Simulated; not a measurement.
## Run report: C₇H₇F₆GaO₂ (charge +1), single-point calculation

C₇H₇F₆GaO₂ (GaMe2(hfac)), charge +1, multiplicity 2, computed with UKS PBE0-D4/def2-TZVP.

The geometry comes from this level: PBE-D4/def2-SVP.

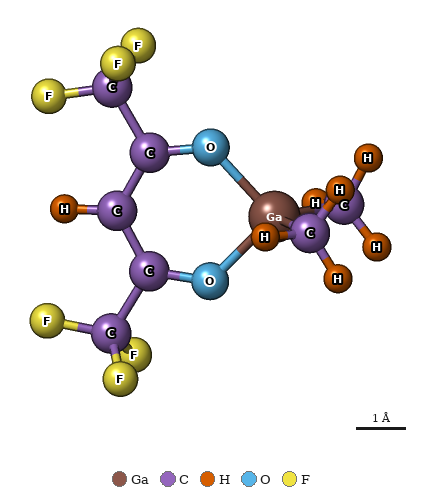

Figure 1. The input geometry (ball-and-stick view, seen at a tilt). Sticks mark near contacts. Bond lengths as drawn: C–C 1.41 to 1.55 Å, C–F 1.34 Å, C–Ga 2.03 Å, C–H 1.10 to 1.11 Å, C–O 1.28 Å and Ga–O 1.93 Å.

**Results in brief**

- outcome: converged
- total energy: −80116.4695 eV
- mean-field energy: −80115.8933 eV
- dispersion energy: −0.5763 eV
- ⟨S²⟩: 0.763
- SCF solution under orbital rotations: stable
- HOMO (either spin): −12.56 eV
- LUMO (either spin): −10.23 eV
- hardware: 2 CPU threads and a GPU, shared host
- wall time: 6 s (CPU time 7.2 s)
- peak memory: 1 GiB

**Input**
```yaml
crystal:
  periodic: [false, false, false]
  atoms:
    - {symbol: Ga, position_ang: [1.174372, -0.045171, 0.927476]}
    - {symbol: C, position_ang: [0.955995, -0.030517, 2.945599]}
    - {symbol: H, position_ang: [-0.140618, 0.035427, 3.082404]}
    - {symbol: H, position_ang: [1.500910, 0.860364, 3.306901]}
    - {symbol: H, position_ang: [1.390076, -0.980922, 3.305735]}
    - {symbol: C, position_ang: [3.100598, -0.111135, 0.303408]}
    - {symbol: H, position_ang: [3.011538, -0.240969, -0.792599]}
    - {symbol: H, position_ang: [3.570057, -0.972651, 0.811284]}
    - {symbol: H, position_ang: [3.543023, 0.858261, 0.598109]}
    - {symbol: O, position_ang: [0.183197, 1.385042, 0.086564]}
    - {symbol: C, position_ang: [-0.823545, 1.264263, -0.698144]}
    - {symbol: C, position_ang: [-1.395562, 2.615147, -1.193647]}
    - {symbol: F, position_ang: [-0.433768, 3.274739, -1.850942]}
    - {symbol: F, position_ang: [-1.785179, 3.331575, -0.131624]}
    - {symbol: F, position_ang: [-2.441354, 2.420774, -2.009067]}
    - {symbol: C, position_ang: [-1.408092, 0.048766, -1.112536]}
    - {symbol: C, position_ang: [-0.919273, -1.205884, -0.690493]}
    - {symbol: C, position_ang: [-1.584240, -2.511224, -1.192233]}
    - {symbol: F, position_ang: [-1.937633, -3.253479, -0.137111]}
    - {symbol: F, position_ang: [-0.693816, -3.182633, -1.935311]}
    - {symbol: F, position_ang: [-2.668254, -2.240503, -1.932570]}
    - {symbol: O, position_ang: [0.073896, -1.399463, 0.096815]}
    - {symbol: H, position_ang: [-2.272318, 0.080185, -1.788018]}
basis:
  gaussian: {orbitals: def2-TZVP, fitting: {mean_field: def2-universal-jkfit}, initial_orbitals: start.molden}
total_charge: 1
magnetization: {spin_polarized: true, initial_magnetization: 1}
hamiltonian: {xc: pbe0, dispersion: d4}
scf: {omitted_lower_state_checks: [starts]}
output: {orbitals: {seedname: orbitals}}
```

Launch command:
```bash
dft run in.yaml --threads 2 --pin off --events-out ev --progress --plain --max-ram 32768MiB --backend cuda --devices 0, --max-vram 18GiB
```

**What the program printed**
```
Functional definition: PBE0
  name "PBE0"
  cite "Adamo & Barone, J. Chem. Phys. 110, 6158 (1999) doi:10.1063/1.478522"
  cite "Perdew, Burke & Ernzerhof, Phys. Rev. Lett. 77, 3865 (1996) doi:10.1103/PhysRevLett.77.3865"
  parent pbe
  parameter a = 0.25
  parameter kappa = 0.804
  parameter beta = 0.06672455060314922
  exchange = (1 - a)*pbe_x(kappa = kappa, mu = beta*pi^2/3) + a*exact_x
  correlation = pbe_c(beta = beta)
these checks for a lower state are left out or cut short: starts
1533 factors; integrals over basis functions are off by at most 1.6e0 eV
mean field evaluation 1: about -80101.6842 eV, gradient 2.5e2 eV
mean field evaluation 2: about -80115.3728 eV, gradient 1.2e1 eV
mean field evaluation 4: about -80115.8991 eV, gradient 4.5e-2 eV
mean field evaluation 8: about -80115.8932 eV, gradient 1.8e-5 eV
mean field -80115.89321179 eV, -2944.2047710306 hartree, gradient 1.8e-5 eV, S^2 0.763332; 0 other end points of the search recorded, 0 dependent functions left out
reference -80115.89325008 eV, -2944.2047724375 hartree; 75, 74 occupied and 480, 481 virtual orbitals, 1533 factors
Total energy: -80116.46952430 eV, -2944.2259501246 hartree
Checks for a lower state left out: starts
```

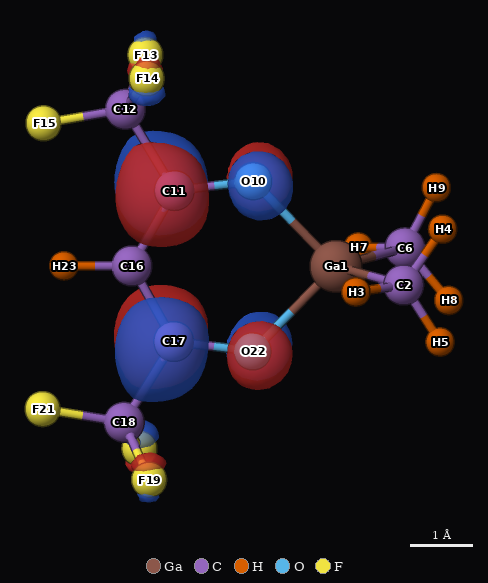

Figure 2. The LUMO (α) at ±0.15 Å⁻³ᐟ² (red and blue are the two phases), seen at a tilt. By Hirshfeld shares it lies mainly on C17 (25 %), C11 (25 %), O22 (10 %), O10 (10 %) and C16 (10 %). Its energy is −7.46 eV.

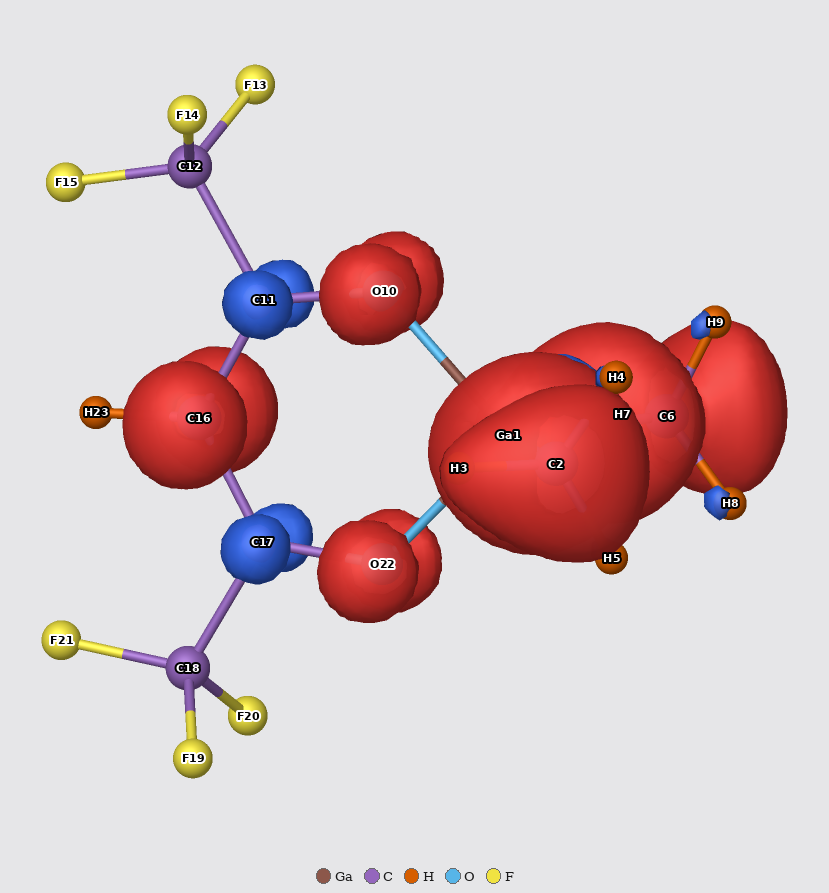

Figure 3. Isosurfaces of the spin density at +0.015 (red) and −0.015 e/Å³ (blue), seen at a tilt. The unpaired spin (1 electron) lies mostly on C2 (about 0.3), C6 (about 0.3), Ga1 (about 0.1) and C16 (about 0.1), in electrons by Hirshfeld's partition.

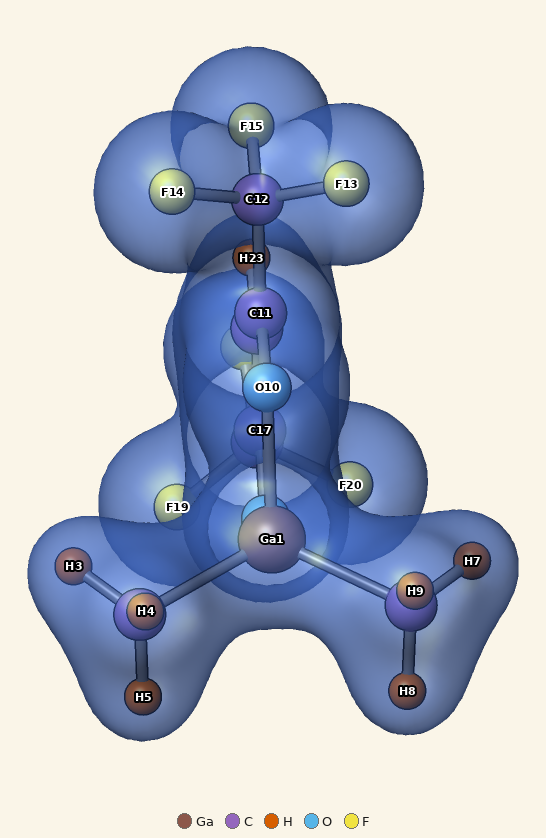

Figure 4. Isosurface of the electron density at 0.2 e/Å³ (blue), seen at an oblique angle. At this value the surface is in one piece. On the grid the lowest density along these lines, outside the cores, is 2.4 e/Å³ (C–O, 1.28 Å), 1.9 e/Å³ (C–F, 1.34 Å), 2.1 e/Å³ (C–C, 1.41 Å) and 0.62 e/Å³ (Ga–O, 1.93 Å).

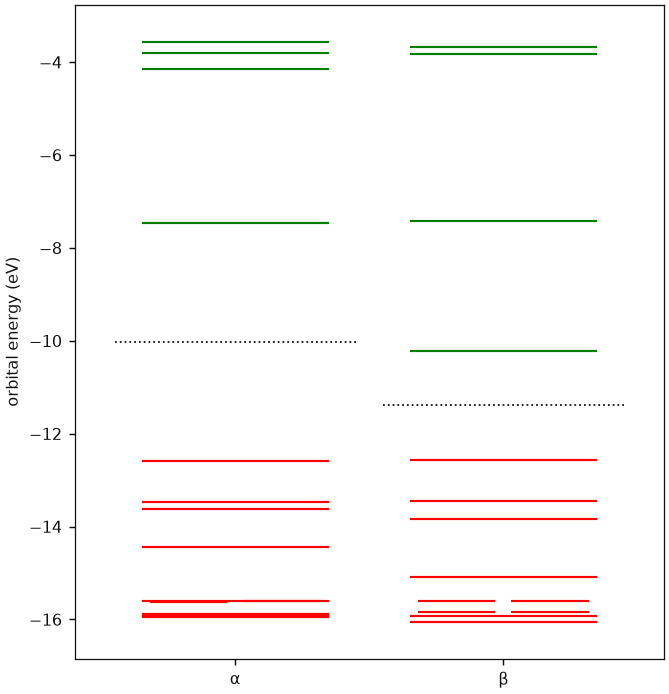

Figure 5. Orbital energies near the frontier for α and β spins; the dotted line parts filled from empty levels, and levels within 0.02 eV of each other stand side by side. α: highest filled −12.59 eV, lowest empty −7.46 eV, 5.13 eV apart; β: highest filled −12.56 eV, lowest empty −10.23 eV, 2.33 eV apart.

Hardware used: one NVIDIA H100 GPU, with 2 threads of AMD EPYC 7R13. The machine and GPU were shared with other jobs. The program was a development build.
